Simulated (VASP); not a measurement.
# Core-hole spectrum of CuRhO2

What does the core hole do to the absorption edge in CuRhO2? The cell has space group R-3m. The start is a cell from a database of measured crystal structures.

Calculated with VASP 6.6.1; LDA, spin-polarised from a ferromagnetic start; plane waves and PAW (Cu, Rh_pv, Cu, O), in the first sound run; inputs show where later runs differ.

The database entry behind the starting cell differs from later determinations by our own check (c about 0.4 % long), so it need not match the best structure at ambient conditions.

## Step 1: Starting point

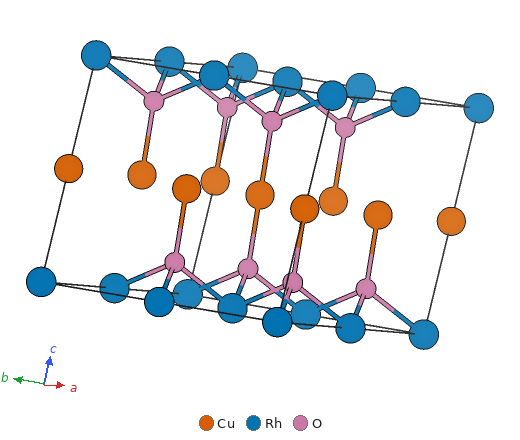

The starting structure, seen from a free direction (copper orange, rhodium blue, oxygen pink). Bonds to atoms that aren't drawn are left out. Some periodic images of atoms are drawn too.

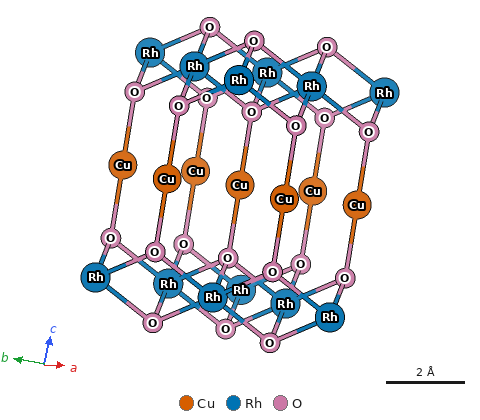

The atoms within 5 Å of the centre.

## Step 2: Supercell without a hole

The cell without a hole gives, with ICORELEVEL = 1, the Kohn-Sham core levels of the initial state. It is a supercell, which puts a hole 6.2 Å from its nearest image.

The input, INCAR:

```
SYSTEM = CuRhO2
PREC = Accurate
ENCUT = 400
EDIFF = 1E-05
NELM = 100
ISMEAR = 0
SIGMA = 0.05
LREAL = .FALSE.
ALGO = Normal
GGA = CA
NBANDS = 105
ISPIN = 2
MAGMOM = 1 0 0 0 0 1 1 1 0 0 0 0 0 0 0 0
LASPH = .TRUE.
LMAXMIX = 4
LWAVE = .FALSE.
LCHARG = .FALSE.
KPAR = 4
NCORE = 2
ICORELEVEL = 1
```

The input, POSCAR:

```
CuRhO2
1.0
   -6.1500000000      0.0000000000      0.0000000000
    3.0750000000     -5.3260562334      0.0000000000
   -3.0750000000     -1.7753520778      5.7216666667
Cu Rh Cu O
1 4 3 8
Direct
    0.5000000000      0.5000000000      0.0000000000
    0.5000000000      0.0000000000      0.5000000000
    0.5000000000      0.5000000000      0.5000000000
    0.0000000000      0.0000000000      0.5000000000
    0.0000000000      0.5000000000      0.5000000000
    0.5000000000      0.0000000000      0.0000000000
    0.0000000000      0.5000000000      0.0000000000
    0.0000000000      0.0000000000      0.0000000000
    0.7220000000      0.6110000000      0.6670000000
    0.7220000000      0.1110000000      0.6670000000
    0.2220000000      0.6110000000      0.6670000000
    0.2220000000      0.1110000000      0.6670000000
    0.2780000000      0.3890000000      0.3330000000
    0.2780000000      0.8890000000      0.3330000000
    0.7780000000      0.3890000000      0.3330000000
    0.7780000000      0.8890000000      0.3330000000
```

The input, KPOINTS:

```
Automatic mesh
0
Gamma
4 3 3
0 0 0
```

PAW data sets: Cu, Rh_pv, Cu and O (PBE family, release 64).

Launch:

```console
$ mpirun -np 8 vasp_std
```

Output:

```text
[banner, memory and clock lines left out]
running    8 mpi-ranks, on    1 nodes
 distrk:  each k-point on    2 cores,    4 groups
 distr:  one band on    2 cores,    1 groups

 POSCAR found type information on POSCAR CuRhCuO
 POSCAR found :  4 types and      16 ions
|                                                                             |
|               ----> ADVICE to this user running VASP <----                  |
|                                                                             |
|     You enforced a specific xc type in the INCAR file but a different       |
|     [... a line on the potential file left out ...]
|     I HOPE YOU KNOW WHAT YOU ARE DOING!                                     |
|                                                                             |

 LDA part: xc-table for (Slater(with rela. corr.)+CA(PZ))
 , standard interpolation
|                                                                             |
|           W    W    AA    RRRRR   N    N  II  N    N   GGGG   !!!           |
|           W    W   A  A   R    R  NN   N  II  NN   N  G    G  !!!           |
|           W    W  A    A  R    R  N N  N  II  N N  N  G       !!!           |
|           W WW W  AAAAAA  RRRRR   N  N N  II  N  N N  G  GGG   !            |
|           WW  WW  A    A  R   R   N   NN  II  N   NN  G    G                |
|           W    W  A    A  R    R  N    N  II  N    N   GGGG   !!!           |
|                                                                             |
|     Your reciprocal lattice and k-lattice belong to different lattice       |
|     classes:                                                                |
|                                                                             |
|        The reciprocal lattice is rhombohedral (trigonal),                   |
|        whereas your k-lattice is triclinic.                                 |
|                                                                             |
|     Results are often still useful ...                                      |
|                                                                             |

 POSCAR, INCAR and KPOINTS ok, starting setup
 FFT: planning ... GRIDC
 FFT: planning ... GRID_SOFT
 FFT: planning ... GRID
 WAVECAR not read
 entering main loop
       N       E                     dE             d eps       ncg     rms          rms(c)
DAV:   1     0.201042616811E+04    0.20104E+04   -0.61924E+04  8500   0.161E+03
DAV:   2     0.207170124813E+03   -0.18033E+04   -0.16488E+04  8428   0.511E+02
DAV:   3    -0.981162829005E+02   -0.30529E+03   -0.27430E+03  8277   0.205E+02
DAV:   4    -0.125967962509E+03   -0.27852E+02   -0.26690E+02 11656   0.687E+01
DAV:   5    -0.126653503353E+03   -0.68554E+00   -0.68271E+00 12008   0.123E+01    0.605E+01
DAV:   6    -0.121421081614E+03    0.52324E+01   -0.11560E+02 11288   0.128E+02    0.277E+01
DAV:   7    -0.109743935611E+03    0.11677E+02   -0.48030E+01 10501   0.126E+02    0.198E+01
DAV:   8    -0.110323863626E+03   -0.57993E+00   -0.95834E+00 10760   0.144E+01    0.114E+01
DAV:   9    -0.110114659750E+03    0.20920E+00   -0.84634E-01 10599   0.809E+00    0.332E+00
DAV:  10    -0.110001833804E+03    0.11283E+00   -0.59960E-01 11198   0.117E+01    0.111E+00
DAV:  11    -0.109997868459E+03    0.39653E-02   -0.76876E-02 12166   0.298E+00    0.269E-01
DAV:  12    -0.109997943417E+03   -0.74958E-04   -0.38531E-03 11752   0.425E-01    0.138E-01
DAV:  13    -0.109997765739E+03    0.17768E-03   -0.26962E-04 11528   0.290E-01    0.915E-02
DAV:  14    -0.109997725763E+03    0.39976E-04   -0.10944E-04 10176   0.192E-01    0.389E-02
DAV:  15    -0.109997733720E+03   -0.79566E-05   -0.13041E-04  9360   0.158E-01    0.472E-02
DAV:  16    -0.109997717993E+03    0.15727E-04   -0.42155E-05  7120   0.102E-01    0.828E-03
DAV:  17    -0.109997717989E+03    0.37435E-08   -0.63951E-06  5272   0.258E-02
   1 F= -.10999772E+03 E0= -.10999772E+03  d E =-.158151E-19  mag=     0.0001
```

Wall time 46 s (8 MPI ranks of AMD EPYC 9R45, shared host); peak memory 2.3 GiB.

Lines that name or quote the potential files are left out of all logs, and their timing lines are given in words.

OUTCAR, selected parts (step 2):

```text
ion  position               nearest neighbor table
   1  0.500  0.500  0.000-   9 1.91  13 1.91
   2  0.500  0.000  0.500-  12 2.02  16 2.02  14 2.02  10 2.02  15 2.02  11 2.02   4 3.08   4 3.08
                             5 3.08   3 3.08   3 3.08   5 3.08
   3  0.500  0.500  0.500-  11 2.02  15 2.02  13 2.02   9 2.02  12 2.02  16 2.02   5 3.08   5 3.08
                             2 3.08   2 3.08   4 3.08   4 3.08
   4  0.000  0.000  0.500-  10 2.02  14 2.02  12 2.02  16 2.02   9 2.02  13 2.02   2 3.08   2 3.08
                             5 3.08   5 3.08   3 3.08   3 3.08
   5  0.000  0.500  0.500-   9 2.02  13 2.02  11 2.02  15 2.02  14 2.02  10 2.02   3 3.08   3 3.08
                             4 3.08   4 3.08   2 3.08   2 3.08
   6  0.500  0.000  0.000-  10 1.91  14 1.91
   7  0.000  0.500  0.000-  11 1.91  15 1.91
   8  0.000  0.000  0.000-  12 1.91  16 1.91
   9  0.722  0.611  0.667-   1 1.91   5 2.02   3 2.02   4 2.02
  10  0.722  0.111  0.667-   6 1.91   4 2.02   2 2.02   5 2.02
  11  0.222  0.611  0.667-   7 1.91   3 2.02   5 2.02   2 2.02
  12  0.222  0.111  0.667-   8 1.91   2 2.02   4 2.02   3 2.02
  13  0.278  0.389  0.333-   1 1.91   5 2.02   3 2.02   4 2.02
  14  0.278  0.889  0.333-   6 1.91   4 2.02   2 2.02   5 2.02
  15  0.778  0.389  0.333-   7 1.91   3 2.02   5 2.02   2 2.02
  16  0.778  0.889  0.333-   8 1.91   2 2.02   4 2.02   3 2.02

  LATTYP: Found a trigonal (rhomboedric) cell.
 ALAT       =     6.7338673469
 COS(alpha) =     0.5829471222

 Subroutine GETGRP returns: Found 12 space group operations
 (whereof  4 operations were pure point group operations)

The static configuration has the point symmetry C_2h.
 The point group associated with its full space group is D_3d.

 Found     19 irreducible k-points:

   k-points           NKPTS =     19   k-points in BZ     NKDIM =     19   number of bands    NBANDS=    105

   dimension x,y,z NGX =    40 NGY =   40 NGZ =   48
   dimension x,y,z NGXF=    80 NGYF=   80 NGZF=   96

   ENCUT  =  400.0 eV  29.40 Ry    5.42 a.u.  10.03 10.03 10.98*2*pi/ulx,y,z

   NELECT =     152.0000    total number of electrons

 k-points in reciprocal lattice and weights: Automatic mesh
   0.00000000  0.00000000  0.00000000       0.028
   0.25000000  0.00000000 -0.00000000       0.056
   0.50000000  0.00000000 -0.00000000       0.028
   0.00000000  0.33333333  0.00000000       0.056
   0.25000000  0.33333333  0.00000000       0.056
   0.50000000  0.33333333  0.00000000       0.056
  -0.25000000  0.33333333  0.00000000       0.056
   0.00000000  0.00000000  0.33333333       0.056
   0.25000000  0.00000000  0.33333333       0.056
[...]
0.50000000 -0.33333333  0.33333333       0.056
  -0.25000000 -0.33333333  0.33333333       0.056

 the core state eigenenergies are
   1-  1s  -8842.3155  2s  -1054.5167  2p   -908.9892  3s   -106.0762  3p    -63.4459

   2-  1s -23025.1522  2s  -3330.3695  2p  -2983.4495  3s   -587.5971  3p   -473.5924
       3d   -291.4505  4s    -72.9310
   3-  1s -23025.1522  2s  -3330.3695  2p  -2983.4495  3s   -587.5971  3p   -473.5924
       3d   -291.4505  4s    -72.9310
   4-  1s -23025.1522  2s  -3330.3695  2p  -2983.4495  3s   -587.5971  3p   -473.5924
       3d   -291.4505  4s    -72.9310
   5-  1s -23025.1522  2s  -3330.3695  2p  -2983.4495  3s   -587.5971  3p   -473.5924
       3d   -291.4505  4s    -72.9310
   6-  1s  -8842.3156  2s  -1054.5168  2p   -908.9893  3s   -106.0763  3p    -63.4459

   7-  1s  -8842.3156  2s  -1054.5168  2p   -908.9893  3s   -106.0763  3p    -63.4459

   8-  1s  -8842.3156  2s  -1054.5168  2p   -908.9893  3s   -106.0763  3p    -63.4459

   9-  1s   -501.7332
  10-  1s   -501.7332
  11-  1s   -501.7332
  12-  1s   -501.7332
  13-  1s   -501.7332
  14-  1s   -501.7332
  15-  1s   -501.7332
  16-  1s   -501.7332

 E-fermi :   6.1098

 spin component 1
 k-point     1 :       0.0000    0.0000    0.0000
  band No.  band energies     occupation
    ...
     72       4.9254      1.00000
     73       5.1753      1.00000
     74       5.5174      1.00000
     75       5.5174      1.00000
     76       5.5174      1.00000
     77       7.5326      0.00000
     78       7.6311      0.00000
     79       7.6311      0.00000
     80       7.6311      0.00000
     81       8.3986      0.00000
    ...

 k-point     2 :       0.2500    0.0000   -0.0000
  band No.  band energies     occupation
    ...
     72       5.1344      1.00000
     73       5.2232      1.00000
     74       5.4053      1.00000
     75       5.5340      1.00000
     76       5.5340      1.00000
     77       6.8180      0.00000
     78       7.3301      0.00000
     79       7.3301      0.00000
     80       7.7989      0.00000
     81       8.3780      0.00000
    ...

 k-point     3 :       0.5000    0.0000   -0.0000
  band No.  band energies     occupation
    ...
     72       5.3468      1.00000
     73       5.4709      1.00000
     74       5.4709      1.00000
     75       5.5566      1.00000
     76       5.5566      1.00000
     77       7.3408      0.00000
     78       7.3408      0.00000
     79       7.4730      0.00000
     80       7.4730      0.00000
     81       7.8394      0.00000
    ...

 k-point     4 :       0.0000    0.3333    0.0000
  band No.  band energies     occupation
    ...
     72       5.0806      1.00000
     73       5.3253      1.00000
     74       5.4390      1.00000
     75       5.5397      1.00000
     76       5.5398      1.00000
     77       6.4972      0.00000
     78       7.4012      0.00000
     79       7.4012      0.00000
     80       7.5120      0.00000
     81       8.2514      0.00000
    ...

 k-point     5 :       0.2500    0.3333    0.0000
  band No.  band energies     occupation
    ...
     72       5.2846      1.00000
     73       5.3542      1.00000
     74       5.3830      1.00000
     75       5.5261      1.00000
     76       5.7488      1.00000
     77       7.0394      0.00000
     78       7.0693      0.00000
     79       7.2070      0.00000
     80       7.8480      0.00000
     81       7.9006      0.00000
    ...

 k-point     6 :       0.5000    0.3333    0.0000
  band No.  band energies     occupation
    ...
     72       5.1699      1.00000
     73       5.2322      1.00000
     74       5.4227      1.00000
     75       5.5043      1.00000
     76       5.7347      1.00000
     77       6.9023      0.00000
     78       7.1524      0.00000
     79       7.1645      0.00000
     80       7.8813      0.00000
     81       7.9602      0.00000
    ...

  Total       -9.8476631     -9.8476631    -22.9580898      0.0000000     -0.0000000      0.0000000
  in kB      -84.1860918    -84.1860918   -196.2650260      0.0000000     -0.0000000      0.0000000
  external PRESSURE =    -121.5457366 kB  Pullay stress =       0.0000000 kB

  energy-cutoff  :      400.00
  volume of cell :      187.41
      direct lattice vectors                 reciprocal lattice vectors
    -6.150000000  0.000000000  0.000000000    -0.162601626 -0.093878093 -0.116516167
     3.075000000 -5.326056233  0.000000000     0.000000000 -0.187756185 -0.058258083
    -3.075000000 -1.775352078  5.721666667     0.000000000  0.000000000  0.174774250

 POSITION                                       TOTAL-FORCE (eV/Angst)
 -----------------------------------------------------------------------------------
     -1.53750     -2.66303      0.00000         0.000000      0.000000      0.000000
     -4.61250     -0.88768      2.86083         0.000000     -0.000000      0.000000
     -3.07500     -3.55070      2.86083         0.000000      0.000000      0.000000
     -1.53750     -0.88768      2.86083         0.000000      0.000000      0.000000
      0.00000     -3.55070      2.86083         0.000000      0.000000      0.000000
     -3.07500      0.00000      0.00000         0.000000      0.000000      0.000000
      1.53750     -2.66303      0.00000         0.000000      0.000000      0.000000
      0.00000      0.00000      0.00000         0.000000      0.000000      0.000000
     -4.61250     -4.43838      3.81635         0.000000     -0.000000      1.199173
     -6.15000     -1.77535      3.81635         0.000004      0.000002      1.198862
     -1.53750     -4.43838      3.81635         0.000000     -0.000005      1.198862
     -3.07500     -1.77535      3.81635        -0.000004      0.000002      1.198862
     -1.53750     -2.66303      1.90532        -0.000000      0.000000     -1.199173
      0.00000     -5.32606      1.90532        -0.000004     -0.000002     -1.198862
     -4.61250     -2.66303      1.90532        -0.000000      0.000005     -1.198862
     -3.07500     -5.32606      1.90532         0.000004     -0.000002     -1.198862
 -----------------------------------------------------------------------------------
    total drift:                                0.000000     -0.000000      0.000000

  FREE ENERGIE OF THE ION-ELECTRON SYSTEM (eV)
  ---------------------------------------------------
  free  energy   TOTEN  =      -109.9977179892 eV

  energy  without entropy=     -109.9977179892  energy(sigma->0) =     -109.99771799

[... 6 further parts left out ...]
```

The magnetic state follows from one typed start and may not be the lowest. These are scalar-relativistic Kohn-Sham levels of the ground state, with no core hole, so they are not binding energies. The PAW data sets were made with PBE, though LDA sets exist; this is a small mismatch.

This step gave:

```
free energy (TOTEN) : -109.9977 eV
Fermi energy        : 6.110 eV
pressure            : -12.15 GPa
```

The two shallowest core shells, for the first atom of each element alone. Core levels, by row:

```csv
atom,shell,level below the valence-band top (eV)
Cu1,3s,111.9
Cu1,3p,69.24
Rh2,3d,297.2
Rh2,4s,78.73
O9,1s,507.5
```

(Continued in part 2 of 3.)

[Lines on the potential files, build, host, timing and source positions are cut from VASP's logs without a mark.]

[Logs are printed without paths, hosts, clocks, repeated set-up lines and the standing remarks that a program may print on its own settings, such as how far it seeks lower states.]

[Hosts, paths, dates, database ids (printed as entryN), source tags and the programs' standing remarks are cut or masked in the printed files.]
